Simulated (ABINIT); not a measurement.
# Excitons of InS (Pnnm) on ever denser meshes

Aim: follow the lowest exciton of InS (Pnnm) as the mesh is refined.

Main program and level: ABINIT 10.8.3; LDA and many-body steps on it, plane waves.

The database entry behind the starting cell differs from later determinations by our own check (old, unrefined inner coordinates), so it need not match the best structure at ambient conditions.

## (1) The starting structure

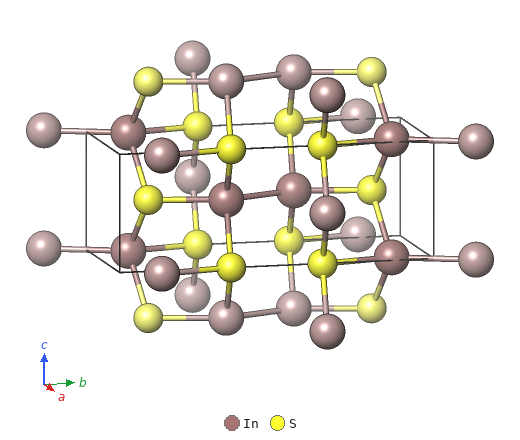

Start, viewed slightly off an axis; indium brown, sulfur yellow. Some periodic images of atoms are drawn too.

As a file:

```cif
data_structure
_symmetry_space_group_name_H-M 'Pnnm'
_symmetry_Int_Tables_number 58
_cell_length_a 4.4430
_cell_length_b 10.6420
_cell_length_c 3.9400
_cell_angle_alpha 90.000
_cell_angle_beta 90.000
_cell_angle_gamma 90.000
_cell_volume 186.29
loop_
_atom_site_label
_atom_site_type_symbol
_atom_site_symmetry_multiplicity
_atom_site_Wyckoff_symbol
_atom_site_fract_x
_atom_site_fract_y
_atom_site_fract_z
_atom_site_occupancy
In1 In 4 g 0.12500 0.12100 0.00000 1
S1 S 4 g 0.99500 0.35500 0.00000 1
```

The cell and positions come from the Crystallography Open Database and are kept as given unless a step says otherwise.

## (2) Empty states on the mesh, 4×1×4 mesh, 166 bands

This step: ABINIT 10.8.3; DFT, LDA, plane waves, norm-conserving pseudopotentials.

The sums over transitions need many empty states on a uniform mesh; this step solves for them.

Input file run.abi:

```
acell 3*1.0 Angstrom
rprim 
  4.443000000000 0.000000000000 0.000000000000
  0.000000000000 10.642000000000 0.000000000000
  0.000000000000 0.000000000000 3.940000000000
ntypat 2
znucl 49 16
natom 8
typat 1 1 1 1 2 2 2 2
xred 
  0.125000000000 0.121000000000 0.000000000000
  0.875000000000 0.879000000000 0.000000000000
  0.625000000000 0.379000000000 0.500000000000
  0.375000000000 0.621000000000 0.500000000000
  0.995000000000 0.355000000000 0.000000000000
  0.005000000000 0.645000000000 0.000000000000
  0.495000000000 0.145000000000 0.500000000000
  0.505000000000 0.855000000000 0.500000000000
pp_dirpath "pseudos"
pseudos "In.upf, S.upf"
ecut 33
ngkpt 4 1 4
nshiftk 1
shiftk 0 0 0
kptopt 1
chksymbreak 0
iscf -2
irdden 1
istwfk *1
nband 166
nbdbuf 14
tolwfr 1e-09
nstep 60
prtvol 0
indata_prefix "in"
outdata_prefix "out"
tmpdata_prefix "tmp"
```

On the command line:

```bash
OMP_NUM_THREADS=1 mpirun -n 4 abinit run.abi > log
```

Numbers of over 12 decimals in the logs are rounded to 6 here.

Output:

```text
.Version 10.8.3 of ABINIT. v10.8.2 released Aug 2026.

 Symmetries : space group Pn n m (# 58); Bravais oP (primitive ortho.)
[... echo of the input left out ...]
== DATASET  1 ==================================================================
-   mpi_nproc: 4, omp_nthreads: 1 (-1 if OMP is not activated)

--- !DatasetInfo
iteration_state: {dtset: 1, }
dimensions: {natom: 8, nkpt: 9, mband: 166, nsppol: 1, nspinor: 1, nspden: 1, mpw: 11428, }
cutoff_energies: {ecut:  33.0, pawecutdg:  -1.0, }
[...]
1.29413    1.31252    1.32434    1.33151    1.33630    1.35928    1.36247    1.37440
   1.37468    1.38113    1.41123    1.42471    1.43208    1.43723    1.43730    1.44025
   1.45050    1.45904    1.46447    1.48141    1.48830    1.49085
 prteigrs : prtvol=0 or 1, do not print more k-points.

== END DATASET(S) ==============================================================
================================================================================

 -outvars: echo values of variables after computation  --------
            nband         166
             nkpt           9
          spgroup          58
 [... the other variables as echoed above ...]

 Calculation completed.
```

The job ended after 3.6 min (4 MPI ranks of Arm Neoverse V1, shared host; peak memory 0.67 GiB; 15 min of CPU time).

Numbers from this step:

| Quantity | Value |
| --- | --- |
| gap | 1.442 eV |
| k of the valence top | 0.5, 0, 0 |
| k of the conduction bottom | 0, 0, 0 |
| least direct gap | 2.052 eV |
| k points computed | 9 |
| lowest point of the top converged band, above the valence top | 30.88 eV |

On this mesh the gap is 1.442 eV.

The density comes from a self-consistent run that is not shown.

## (3) Screening, 4×1×4 mesh, 152 bands, screening to 95.2 eV

The RPA dielectric matrix is built and inverted for each q.

This step: RPA screening on LDA, plane waves, norm-conserving pseudopotentials.

run.abi, as its differences from that of step 2:

```diff
@@ -26,10 +26,11 @@
 chksymbreak 0
-iscf -2
-irdden 1
 istwfk *1
-nband 166
-nbdbuf 14
-tolwfr 1e-09
-nstep 60
-prtvol 0
+occopt 1
+irdwfk 1
+optdriver 3
+nband 152
+ecuteps 3.5
+inclvkb 2
+awtr 1
+symchi 1
 indata_prefix "in"
```

Output:

```text
.Version 10.8.3 of ABINIT. v10.8.2 released Aug 2026.

 Symmetries : space group Pn n m (# 58); Bravais oP (primitive ortho.)
[... echo of the input left out ...]
== DATASET  1 ==================================================================
-   mpi_nproc: 4, omp_nthreads: 1 (-1 if OMP is not activated)

--- !DatasetInfo
iteration_state: {dtset: 1, }
dimensions: {natom: 8, nkpt: 9, mband: 152, nsppol: 1, nspinor: 1, nspden: 1, mpw: 11428, }
cutoff_energies: {ecut:  33.0, pawecutdg:  -1.0, }
[...]
--------------------------------------------------------------------------------
[... chi0 elements left out ...]
 For q-point:  0.000010 0.000020 0.000030
  dielectric constant =   8.4496
  dielectric constant without local fields =   9.5345

  Average fulfillment of the sum rule on Im[epsilon] for q-point    1 :     37.42  [%]
[... wings left out ...]
  q-point number  2        q = ( 0.250000, 0.000000, 0.000000) [r.l.u.]
--------------------------------------------------------------------------------
[... chi0 elements left out ...]
  Average fulfillment of the sum rule on Im[epsilon] for q-point    2 :     40.72  [%]

 [... 7 further q-points ...]
```

The job ended after 5.5 min (4 MPI ranks; peak memory 5.6 GiB; 22 min of CPU time).

This step gave:

```yaml
eps_infinity_with_local_fields_on_this_mesh_along_the_program_s_q_direction: 8.450
the_same_without_local_fields: 9.534
plasma_frequency: 28.27 eV
plane_waves_in_the_screening_matrix: 397
```

Local fields lower ε∞ by 11 %. On a Γ-centred mesh this coarse the value itself is usually too large, while a short band sum pulls it down.

## (4) Self-energy, 4×1×4 mesh, 152 bands, screening to 95.2 eV

The self-energy is evaluated for the states that the input lists, and the levels follow from it, in one-shot runs by the linearised quasiparticle equation.

This step: G0W0 on LDA, plane waves, norm-conserving pseudopotentials.

run.abi, as its differences from that of step 3:

```diff
@@ -29,8 +29,17 @@
 irdwfk 1
-optdriver 3
+optdriver 4
 nband 152
+gwcalctyp 0
+ecutsigx 33
+symsigma 1
+nkptgw 2
+kptgw 
+  0.5000000000 0.0000000000 0.0000000000
+  0.0000000000 0.0000000000 0.0000000000
+bdgw 
+  53 56
+  53 56
 ecuteps 3.5
-inclvkb 2
-awtr 1
-symchi 1
+irdscr 1
+ppmodel 1
 indata_prefix "in"
```

Output:

```text
.Version 10.8.3 of ABINIT. v10.8.2 released Aug 2026.

 Symmetries : space group Pn n m (# 58); Bravais oP (primitive ortho.)
[... echo of the input left out ...]
== DATASET  1 ==================================================================
-   mpi_nproc: 4, omp_nthreads: 1 (-1 if OMP is not activated)

--- !DatasetInfo
iteration_state: {dtset: 1, }
dimensions: {natom: 8, nkpt: 9, mband: 152, nsppol: 1, nspinor: 1, nspden: 1, mpw: 11428, }
cutoff_energies: {ecut:  33.0, pawecutdg:  -1.0, }
[...]
Band     E0 <VxcDFT>   SigX SigC(E0)      Z dSigC/dE  Sig(E)    E-E0       E
[...]
55   6.374 -13.131  -9.451  -2.475   0.795  -0.258 -12.173   0.958   7.332
       56   7.525 -13.439  -9.568  -2.727   0.784  -0.276 -12.542   0.897   8.421

== END DATASET(S) ==============================================================
================================================================================

 -outvars: echo values of variables after computation  --------
           etotal      0.0000000000E+00
            nband         152
             nkpt           9
          spgroup          58
 [... the other variables as echoed above ...]

 Calculation completed.
```

Elapsed: 30 s, on 4 MPI ranks; peak memory 3.1 GiB; 2 min of CPU time.

Numbers from this step:

```
G0W0 gap on the points computed              : 2.275 eV
starting gap on the mesh                     : 1.442 eV
k of the valence top                         : 0.5, 0, 0
k of the conduction bottom                   : 0, 0, 0
least direct G0W0 gap on the computed points : 2.828 eV
```

The gap on the mesh goes from 1.44 eV to 2.27 eV, a correction of +0.83 eV.

The gap opens by 0.833 eV; the next steps shift the empty bands rigidly by 0.833 eV. The least direct G0W0 gap is 2.828 eV, so this shift leaves the direct transitions +0.06 eV off.

## (5) Excitons

Light makes an electron and a hole together. The Bethe-Salpeter equation adds their screened attraction and their exchange, in a window of bands around the gap.

This step: Bethe-Salpeter equation on LDA with a scissors shift, plane waves, norm-conserving pseudopotentials.

run.abi, as its differences from that of step 4:

```diff
@@ -29,17 +29,17 @@
 irdwfk 1
-optdriver 4
-nband 152
-gwcalctyp 0
-ecutsigx 33
-symsigma 1
-nkptgw 2
-kptgw 
-  0.5000000000 0.0000000000 0.0000000000
-  0.0000000000 0.0000000000 0.0000000000
-bdgw 
-  53 56
-  53 56
+optdriver 99
+bs_calctype 1
+mbpt_sciss 0.833 eV
+bs_loband 42
+nband 66
+bs_exchange_term 1
+bs_coulomb_term 11
+bs_coupling 0
+bs_algorithm 1
+bs_freq_mesh 0 9 0.05 eV
+zcut 0.15 eV
 ecuteps 3.5
+ecutwfn 16.5
+inclvkb 2
 irdscr 1
-ppmodel 1
 indata_prefix "in"
```

Output:

```text
.Version 10.8.3 of ABINIT. v10.8.2 released Aug 2026.

 Symmetries : space group Pn n m (# 58); Bravais oP (primitive ortho.)
[... echo of the input left out ...]
== DATASET  1 ==================================================================
-   mpi_nproc: 4, omp_nthreads: 1 (-1 if OMP is not activated)

--- !DatasetInfo
iteration_state: {dtset: 1, }
dimensions: {natom: 8, nkpt: 9, mband: 66, nsppol: 1, nspinor: 1, nspden: 1, mpw: 4042, }
cutoff_energies: {ecut:  16.5, pawecutdg:  -1.0, }
electrons: {nelect:   1.08000000E+02, charge:   0.00000000E+00, occopt:   1.00000000E+00, tsmear:   1.00000000E-02, }

 Exciton: Calculation of dielectric properties by solving the Bethe-Salpeter equation
 in frequency domain and reciprocal space on a transitions basis set.
 Based on a program developed by L. Reining, V. Olevano, F. Sottile,
 S. Albrecht, and G. Onida. Incorporated in ABINIT by M. Giantomassi.

.Using double precision arithmetic ; gwpc =  8

[... cell and pseudopotentials left out ...]
--------------------------------------------------------------------------------

 ==== K-mesh for the wavefunctions ====
 Number of points in the irreducible wedge :     9
[... list of points left out ...]
 Together with  8 symmetry operations and time-reversal symmetry
 yields    16 points in the full Brillouin Zone.

 ==== Q-mesh for the screening function ====
 Number of points in the irreducible wedge :     9
[... list of points left out ...]
 Together with  8 symmetry operations and time-reversal symmetry
 yields    16 points in the full Brillouin Zone.

 vcoul_init : cutoff-mode = AUXILIARY_FUNCTION
 q-points for optical limit:   1
     1)      0.000010    0.000020    0.000030
 setmesh: FFT mesh size selected  =    24x   54x   20
          total number of points  =        25920

 ==== Fundamental parameters for the solution of the Bethe-Salpeter equation: ====
 Algorithm: Direct diagonalization.
 Dimension of the v, W matrices,  npweps  = 397
 Cutoff for the wavefunctions,    npwwfn  = 4039
 Number of k-points in the IBZ,   nkibz   = 9
 Highest empty band included,     nband   = 66
 === Spin UP ===
 Number of resonant transitions          2496
 Lowest occupied state                   42
 Highest occupied state                  54
 Lowest unoccupied state                 55
 Highest unoccupied state                66
 Minimum frequency [eV]           Emin    =   0.00
 Maximum frequency [eV]           Emax    =   9.00
 Frequency step [eV]              dE      =   0.05
 Lorentzian broadening [eV]       eta     =   0.15
 RPA L0 with KS energies and KS wavefunctions
 Scissors operator energy [eV] =          0.83
 Local fields effects (v term) included
 Excitonic effects (W term) included
 Full W_GG' included
 W is read from an external SCR file
 Resonant-only calculation (Hermitian case)

 Calculating epsilon_Macro(q-->0,w), along the following directions:
 q = (  1.336273  0.000000  0.000000) [r.l.u.]
 q = (  0.000000  3.200680  0.000000) [r.l.u.]
 q = (  0.000000  0.000000  1.184991) [r.l.u.]
 q = (  1.336273  0.000000  0.000000) [r.l.u.]
 q = (  0.000000  3.200680  0.000000) [r.l.u.]
 q = (  0.000000  0.000000  1.184991) [r.l.u.]
 Number of electrons calculated from density =  107.5863; Expected =  108.0000
 average of density, n =  0.085578
 r_s =    1.4077
 omega_plasma =   28.2188 [eV]

. Writing resonant excitonic Hamiltonian on file out_BSR; file size=   0.05 [Gb].
 Direct diagonalization of the resonant excitonic Hamiltonian, Matrix size= 2496
. Using LAPACK sequential version.
 Excitonic eigenvalues in eV up to n=   32
   2.60534   2.61943   2.63004   2.65916   2.68425   2.84169   2.87840   2.87869
   3.01999   3.09189   3.09763   3.10280   3.11037   3.26183   3.29294   3.31453
   3.32212   3.33319   3.35080   3.42211   3.42419   3.44813   3.45567   3.47724
   3.50477   3.50991   3.51426   3.52088   3.52467   3.52806   3.55582   3.55777

 First excitonic eigenvalue=    2.61 [eV]
 Last  excitonic eigenvalue=   19.61 [eV]

 GW  direct gap       2.89  0.00 [eV]
 EXC direct gap       2.61  0.00 [eV]
 EXC binding energy   0.28  0.00 [eV]

 Excitonic eigenvalues up to the GW energy gap [eV]
  1 (  2.61  0.00)
  2 (  2.62  0.00)
  3 (  2.63  0.00)
  4 (  2.66  0.00)
  5 (  2.68  0.00)
  6 (  2.84  0.00)
  7 (  2.88  0.00)
  8 (  2.88  0.00)

 Macroscopic dielectric function:
 omega [eV] <KS_RPA_nlf>  <GW_RPA_nlf>  <BSE>
   0.0000   8.2351   0.0000   7.0114   0.0000   7.5809   0.0000
   0.0500   8.2363   0.0076   7.0121   0.0039   7.5818   0.0054
   0.1000   8.2401   0.0152   7.0140   0.0078   7.5845   0.0108
   0.1500   8.2463   0.0228   7.0172   0.0117   7.5889   0.0163
   0.2000   8.2552   0.0305   7.0218   0.0157   7.5952   0.0217
   0.2500   8.2665   0.0384   7.0276   0.0196   7.6033   0.0272
   0.3000   8.2805   0.0463   7.0348   0.0236   7.6133   0.0328
   0.3500   8.2971   0.0544   7.0433   0.0277   7.6251   0.0385
   0.4000   8.3164   0.0627   7.0531   0.0318   7.6388   0.0442
   0.4500   8.3385   0.0712   7.0643   0.0359   7.6544   0.0501

 Writing KS-RPA macroscopic dielectric function without local fields to file: out_RPA_NLF_MDF
 Writing GW-RPA macroscopic dielectric function without local fields to file: out_GW_NLF_MDF
 Writing EXC Macroscopic dielectric function to file: out_EXC_MDF

== END DATASET(S) ==============================================================
================================================================================

 -outvars: echo values of variables after computation  --------
           etotal      0.0000000000E+00
            nband          66
             nkpt           9
          spgroup          58
 [... the other variables as echoed above ...]

 Calculation completed.
```

It took 4.7 min on 4 MPI ranks; peak memory 1.1 GiB; 19 min of CPU time.

Numbers from this step:

```yaml
direct_gap_of_the_transition_levels: 2.885 eV
transitions_in_the_window: 2496
first_strong_exciton_over_a_fiftieth_of_the_strongest_listed: 2.605 eV
lowest_state: 2.605 eV
binding_of_the_lowest_state_below_the_direct_gap: 0.2795 eV
coulomb_term_of_one_mesh_cell: 0.3363 eV
```

The binding is 0.83 times the screened Coulomb term of one mesh cell (0.34 eV), so it is not shown settled.

The lowest state lies at 2.605 eV, 0.279 eV under the direct gap.

Lines within 3 meV are set at the lowest of them, and the highest group, which the list may cut short, is left out; lines within 3 meV are set at the lowest of them, and the highest group, which the list may cut short, is left out. Lines of the exciton spectrum (strongest = 100):

```tsv
position (eV)	lines merged	oscillator strength, relative
2.605	1	19
2.619	1	0.1
2.630	1	41
2.659	1	0.0
2.684	1	29
2.842	1	0.0
2.878	2	100
3.020	1	31
3.092	1	0.0
3.098	1	31
3.103	1	0.3
3.110	1	10
3.262	1	0.0
```

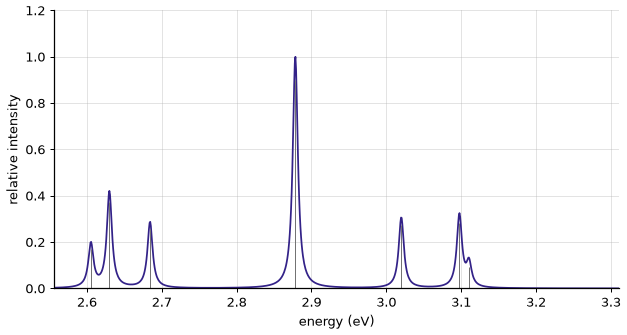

The exciton spectrum, broadened with Lorentzians of width 0.0082 eV; bars mark the lines.

The ε₂ has structure finer than the step of the table below, so its rows give means over 0.5 eV, whole bins alone (the curve runs from 0 to 9 eV). Peaks (eV: height): BSE 4.15: 15.8, 4.80: 13.0; no electron-hole interaction 4.45: 14.3, 5.15: 12.6, 6.50: 10.9; Kohn-Sham, no shift 3.65: 14.4, 4.35: 12.5, 5.70: 10.9.

Mean over the three Cartesian directions of q; broadening 0.15 eV; transition window only. Limits: finite bands, cutoff and mesh; no spin-orbit coupling; coarse k mesh; exciton not shown settled in the k mesh. The ε₂ by photon energy; means over each step:

```tsv
photon energy (eV)	BSE	no electron-hole interaction	Kohn-Sham, no shift
0.5	0.0566	0.0404	0.0811
1.0	0.128	0.0887	0.197
1.5	0.243	0.159	0.476
2.0	0.522	0.290	2.17
2.5	2.28	0.775	3.76
3.0	4.82	3.01	7.71
3.5	9.53	4.44	12.3
4.0	14.4	9.57	9.77
4.5	10.8	12.1	11.6
5.0	11.0	10.4	9.02
5.5	7.23	11.0	9.86
6.0	7.50	8.60	9.06
6.5	6.77	10.3	8.04
7.0	6.23	8.37	5.37
7.5	4.41	7.33	3.20
8.0	3.11	4.71	2.01
8.5	2.19	2.55	1.45
```

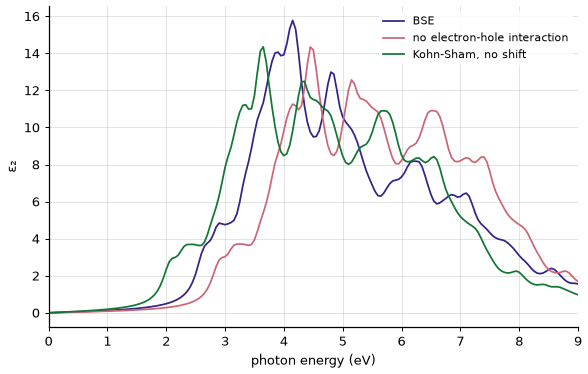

ε₂, plotted against photon energy.

## (6) Triplet (no exchange term)

run.abi, as its differences from that of step 5:

```diff
@@ -32,5 +32,5 @@
 mbpt_sciss 0.833 eV
-bs_loband 42
-nband 66
-bs_exchange_term 1
+bs_loband 45
+nband 62
+bs_exchange_term 0
 bs_coulomb_term 11
@@ -38,3 +38,3 @@
 bs_algorithm 1
-bs_freq_mesh 0 9 0.05 eV
+bs_freq_mesh 0 7 0.05 eV
 zcut 0.15 eV
```

Output:

```text
.Version 10.8.3 of ABINIT. v10.8.2 released Aug 2026.

 Symmetries : space group Pn n m (# 58); Bravais oP (primitive ortho.)
[... echo of the input left out ...]
== DATASET  1 ==================================================================
-   mpi_nproc: 4, omp_nthreads: 1 (-1 if OMP is not activated)

--- !DatasetInfo
iteration_state: {dtset: 1, }
dimensions: {natom: 8, nkpt: 9, mband: 62, nsppol: 1, nspinor: 1, nspden: 1, mpw: 4042, }
cutoff_energies: {ecut:  16.5, pawecutdg:  -1.0, }
electrons: {nelect:   1.08000000E+02, charge:   0.00000000E+00, occopt:   1.00000000E+00, tsmear:   1.00000000E-02, }

 Exciton: Calculation of dielectric properties by solving the Bethe-Salpeter equation
 in frequency domain and reciprocal space on a transitions basis set.
 Based on a program developed by L. Reining, V. Olevano, F. Sottile,
 S. Albrecht, and G. Onida. Incorporated in ABINIT by M. Giantomassi.

.Using double precision arithmetic ; gwpc =  8

[... cell and pseudopotentials left out ...]
--------------------------------------------------------------------------------

 ==== K-mesh for the wavefunctions ====
 Number of points in the irreducible wedge :     9
[... list of points left out ...]
 Together with  8 symmetry operations and time-reversal symmetry
 yields    16 points in the full Brillouin Zone.

 ==== Q-mesh for the screening function ====
 Number of points in the irreducible wedge :     9
[... list of points left out ...]
 Together with  8 symmetry operations and time-reversal symmetry
 yields    16 points in the full Brillouin Zone.

 vcoul_init : cutoff-mode = AUXILIARY_FUNCTION
 q-points for optical limit:   1
     1)      0.000010    0.000020    0.000030
 setmesh: FFT mesh size selected  =    24x   54x   20
          total number of points  =        25920
[...]
average of density, n =  0.085578
 r_s =    1.4077
 omega_plasma =   28.2188 [eV]

. Writing resonant excitonic Hamiltonian on file out_BSR; file size=   0.01 [Gb].
 Direct diagonalization of the resonant excitonic Hamiltonian, Matrix size= 1280
. Using LAPACK sequential version.
 Excitonic eigenvalues in eV up to n=   32
   2.55048   2.57097   2.58861   2.59729   2.63164   2.78322   2.82645   2.85637
   2.99521   3.06667   3.06724   3.07157   3.07175   3.21564   3.23229   3.26487
   3.27232   3.31274   3.31883   3.33531   3.34030   3.40955   3.41210   3.42006
   3.44354   3.48961   3.49318   3.49621   3.50195   3.50319   3.50720   3.50760

 First excitonic eigenvalue=    2.55 [eV]
 Last  excitonic eigenvalue=    9.46 [eV]

 GW  direct gap       2.89  0.00 [eV]
 EXC direct gap       2.55  0.00 [eV]
 EXC binding energy   0.33  0.00 [eV]

 Excitonic eigenvalues up to the GW energy gap [eV]
  1 (  2.55  0.00)
  2 (  2.57  0.00)
  3 (  2.59  0.00)
[...]
7 (  2.83  0.00)
  8 (  2.86  0.00)

 Macroscopic dielectric function:
 omega [eV] <KS_RPA_nlf>  <GW_RPA_nlf>  <BSE>
   0.0000   7.4674   0.0000   6.3273   0.0000   7.2792   0.0000
   0.0500   7.4686   0.0073   6.3279   0.0037   7.2802   0.0063
   0.1000   7.4723   0.0147   6.3298   0.0074   7.2833   0.0125
[...]
0.4000   7.5460   0.0606   6.3671   0.0303   7.3462   0.0514
   0.4500   7.5674   0.0688   6.3779   0.0343   7.3644   0.0583

 Writing KS-RPA macroscopic dielectric function without local fields to file: out_RPA_NLF_MDF
 Writing GW-RPA macroscopic dielectric function without local fields to file: out_GW_NLF_MDF
 Writing EXC Macroscopic dielectric function to file: out_EXC_MDF

== END DATASET(S) ==============================================================
================================================================================

 -outvars: echo values of variables after computation  --------
           etotal      0.0000000000E+00
            nband          62
             nkpt           9
          spgroup          58
 [... the other variables as echoed above ...]

 Calculation completed.
```

The job ended after 81 s (4 MPI ranks; peak memory 0.92 GiB).

The lowest triplet lies at 2.550 eV; without spin-orbit coupling triplets are dark, so no spectrum is read.

(Continued in part 2 of 3.)

[Paths, hosts, dates, memory and timing lines, banners, echoed tables and standing remarks are left out of the program output.]

[Logs are printed without paths, hosts, clocks, repeated set-up lines and the standing remarks that a program may print on its own settings, such as how far it seeks lower states.]

[Runs of the session that timed out or met a known fault of the program may be left out.]

[Hosts, paths, dates, database ids (printed as entryN), source tags and the programs' standing remarks are cut or masked in the printed files.]

[G0W0 gaps are taken among the corrected bands and points alone; a level outside them can change the order at an edge.]

[Where the unnamed code stands beside ABINIT at settings called matched, ABINIT's density can come from a denser mesh and the files from another edition; pairs whose starting gaps differed by over 0.03 eV were left out, so agreement reads better than it is.]
